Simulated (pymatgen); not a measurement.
# CaTi₂O₄ seen with X-rays and with neutrons

CaTi₂O₄ in the monoclinic space group C2/m, a = 15.083 Å, b = 3.031 Å, c = 9.815 Å and β = 130.5° (computed by DFT). The two patterns below are simulations from the same structure, for Ag Kα radiation (0.5609 Å) and neutrons of 2.0775 Å (without magnetic scattering). The axis d doesn’t depend on the wavelength, so lines of the same planes stand at the same place.

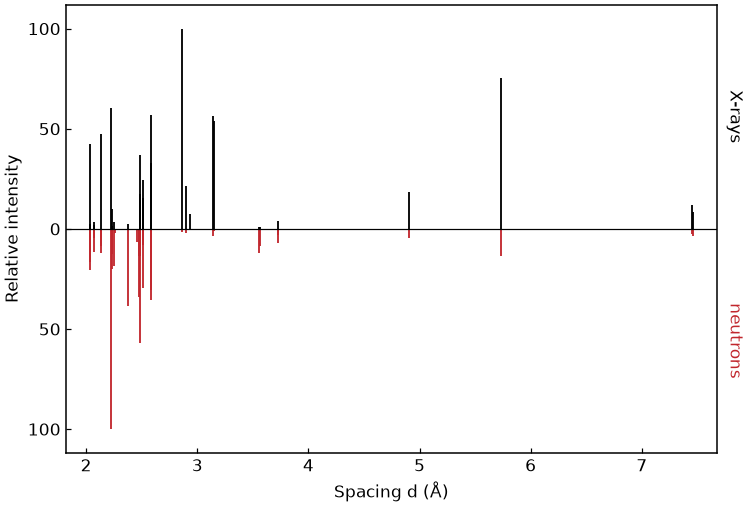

In the range that both cover, (400) (d = 2.865 Å) is the strongest line with X-rays and (313̄) (d = 2.224 Å) with neutrons. (313̄) goes from 60 % with X-rays to 100 % with neutrons. (400) goes from 100 % with X-rays to 2 % with neutrons. X-rays scatter from electrons, so Ti with 22 of them outweighs O with 8, and the atoms' scattering falls off towards small d. Neutrons scatter from nuclei, without such a fall-off, and with scattering lengths that have nothing to do with the number of electrons: −3.4 fm for Ti, 4.7 fm for Ca and 5.8 fm for O. The negative sign of Ti means a phase opposite to that of the other nuclei. The X-ray pattern was computed with B factors of 0.4 to 0.6 Å², the neutron pattern with B factors of 0.7 to 0.8 Å². Both patterns are scaled to their strongest line in the range shown; lines under about 0.5 % are missing. Whether CaTi₂O₄ takes this structure at room conditions isn't tested here.

Wall times of the underlying runs (pymatgen, CaTi2O4), all on 1 thread of Arm Neoverse V2, shared host:

| run | wall time |
| --- | --- |
| X-ray powder pattern | 1.2 s |
| neutron powder pattern | 1.3 s |
